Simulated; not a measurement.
**Energy of TiAl along a strain of the cell**

System: TiAl (P-6m2, 2 atoms in the cell).
Method: DFT PBE, scalar-relativistic, plane waves, PAW, PAW set soft_1, no spin polarisation.

The 9 runs differ only in the geometry, by a strain of the cell at fixed fractional positions. Against run 5, the strain is εzz = η. The structure derives from a Materials Project entry.

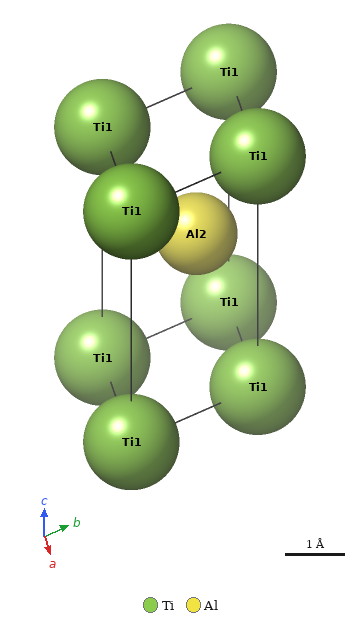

Figure 1. The structure of run 5 (spheres-only view of the cell of the calculation, seen at an oblique angle; atoms are numbered from 1 in the order of the input).

### Input of run 5
```yaml
crystal:
  lattice:
    - [2.845, 0.0, 0.0]
    - [-1.4225, 2.4638422738, 0.0]
    - [0.0, 0.0, 4.6484095146]
  atoms:
    - { symbol: Ti, position: [0.0, 0.0, 0.0] }
    - { symbol: Al, position: [0.3333333333, 0.6666666667, 0.5] }
basis:
  ecutwfc: 520.0
kpoints:
  mp_grid: { grid: [18, 18, 10] }
hamiltonian:
  xc: pbe
  pseudopotentials: { kind: paw, paw: { folder: soft_1 } }
scf:
  occupations: { method: gaussian, width: 0.15 }
output:
  forces: true
  stress: true
  eigenvalues: true
```

Command:
```bash
dft run input.yaml --threads 1 --pin off --max-ram 2048MiB --backend cpu --events-out ev --progress --plain --runs-dir out
```

Run 6 differs from it as follows:
```diff
-    - [0.0, 0.0, 4.6484095146]
+    - [0.0, 0.0, 4.7879]
```

### Results, with one run withheld

| run | strain parameter η (%) | free energy per atom, from the lowest run given (meV) | pressure (GPa) |
| --- | --- | --- | --- |
| 1 | −12.0000 | 235.22 | 25.27 |
| 2 | −8.9990 | 130.39 | 18.13 |
| 3 | −6.0001 | 58.96 | 12.04 |
| 4 | −2.9991 | 16.68 | 6.91 |
| 5 | 0.0000 | 0.00 | 2.67 |
| 6 | 3.0008 | ? | ? |
| 7 | 5.9997 | 29.39 | −3.57 |
| 8 | 9.0007 | 68.97 | −5.75 |
| 9 | 11.9996 | 120.94 | −7.43 |

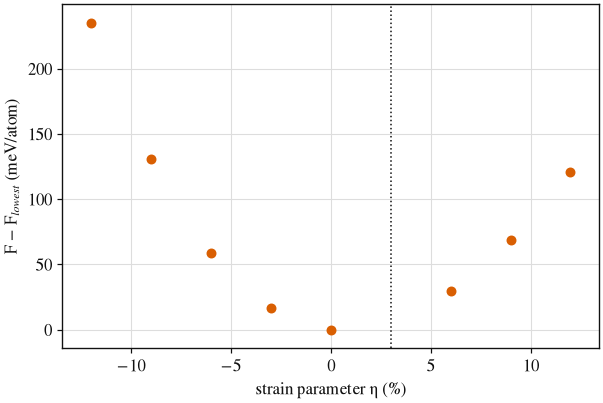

Figure 2. Free energy per atom of the runs given; the dotted line marks run 6.

Estimate the energy of run 6 from the others.

A cubic polynomial in the coordinate, fitted to the 8 runs given, misses them by at most 0.32 meV per atom. With x = η + 0.3748, it reads F = 0.55088 − 2.6347 x + 1.2612 x² − 0.021259 x³ (meV per atom). At run 6 it gives 5.21 meV per atom, and the run itself gives 5.35. The fit has its minimum at η = 0.6989 %.

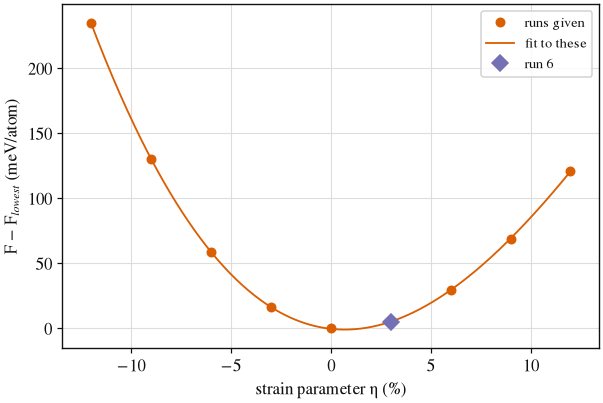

Figure 3. The fit and the withheld run.

### Output, shortened to warnings, some set-up lines, iterations and results (run 6)
```
Basis set: ecut = 520 eV, 893 PW (Γ), exchange–correlation on 48×48×72 points (8 copies of the dense FFT grid, shifted against one another)
Symmetry: 12 space group operations
k-points: 222 of 3240 (time reversal used)
Initial density: superposition of atomic densities (chi_scale 0.1, normalization cell, long waves kept (reshape's long-wave potential 0.00 eV rms))
[...]
SCF iter   1: F=—  HF=-3037.967613 eV  |F-HF|=—  |Δ(HF+E_count)|=         —  Δρ=4.00e-2  dr2=8.77e-1  ethr=3.10e-3  ⟨swp⟩=4.8  Hψ=13314  notcnv=0
SCF iter   2: F=—  HF=-3037.798536 eV  |F-HF|=—  |Δ(HF+E_count)|=   1.69e-1  Δρ=2.20e-2  dr2=4.57e-1  ethr=3.10e-3  ⟨swp⟩=2.0  Hψ=5356  notcnv=0  defer=31
SCF iter   3: F=—  HF=-3037.681779 eV  |F-HF|=—  |Δ(HF+E_count)|=   1.17e-1  Δρ=7.30e-3  dr2=3.35e-2  ethr=3.05e-3  ⟨swp⟩=2.0  Hψ=4345  notcnv=0  defer=31
SCF iter   4: F=—  HF=-3037.672054 eV  |F-HF|=—  |Δ(HF+E_count)|=   9.72e-3  Δρ=1.39e-3  dr2=5.37e-4  ethr=2.23e-4  ⟨swp⟩=2.3  Hψ=5773  notcnv=0  defer=33
SCF iter   5: F=—  HF=-3037.671931 eV  |F-HF|=—  |Δ(HF+E_count)|=   1.23e-4  Δρ=3.17e-4  dr2=2.05e-5  ethr=3.58e-6  ⟨swp⟩=1.9  Hψ=3347  notcnv=0  defer=33
SCF iter   6: F=—  HF=-3037.671900 eV  |F-HF|=—  |Δ(HF+E_count)|=   3.09e-5  Δρ=4.60e-5  dr2=4.43e-7  ethr=1.37e-7  ⟨swp⟩=2.3  Hψ=3511  notcnv=0  defer=33
SCF iter   7: F=-3037.671900 eV  HF=-3037.671900 eV  |F-HF|=3.92e-9  |Δ(HF+E_count)|=   2.29e-7  Δρ=3.76e-6  dr2=5.95e-9  ethr=6.67e-10  ⟨swp⟩=5.5  Hψ=11578  notcnv=0
SCF 1 converged in 7 iterations: F = -3037.671900 eV  dr2 = 5.95e-9
SCF converged after 7 iterations
Free energy (F): -3037.671900 eV
Harris-Foulkes:  -3037.671900 eV  (|F-HF|=3.92e-9)
Internal energy: -3037.646340 eV  (E = F + TS)
E sigma→0 (E₀):  -3037.659120 eV
Entropy (-TS):   -0.025560 eV (-12.780 meV/atom)
Fermi energy:    10.343355 eV
--- Per-component energies (eV) ---
  E_band       = -171.646795
  E_kinetic    = 303.309857
  E_local      = -1236.175205  (includes V_loc(G=0)·N_el)
  E_nonlocal   = 70.848096
  E_hartree    = 521.141950
  E_xc         = -153.871198
  E_vxc        = -174.656163  (∫ρ·V_xc dr)
  E_paw        = -1511.632139  (= ΣΔE_a)
  E_vpaw       = -177.259622  (= ΣTr[D̂ρ^β])
  E_aug_tail   = -0.000028  (compensation charges beyond the density's cutoff)
  E_ewald      = -1031.267673
  E_smearing   = -0.025560  (= −TS)
  E_closure    = -0.000000  (closes the sum)
  Σ components = -3037.671900   (vs F -3037.671900, Δ=0.00e0)
--- Forces (eV/Å), atoms counted from 1 ---
  atom   1  Ti     0.00000000     0.00000000     0.00000000
  atom   2  Al     0.00000000    -0.00000000     0.00000000
  max |Σ_I F_I| component: 3.24e-17 eV/Å
--- Stress (GPa, compression-positive) ---
        1.306070       0.000000       0.000000
        0.000000       1.306070       0.000000
        0.000000       0.000000      -4.996585
  P = ⅓ Tr σ = -0.7948 GPa (-7.948 kbar)
```

Run times: 9 timed runs behind this (PBE single point; inputs of 2 atoms) took 2.6 to 3.4 s of wall time each (median 3.1 s), on one thread of AMD EPYC 9R45 (Zen 5). The hosts were shared with other jobs. The program was a development build.
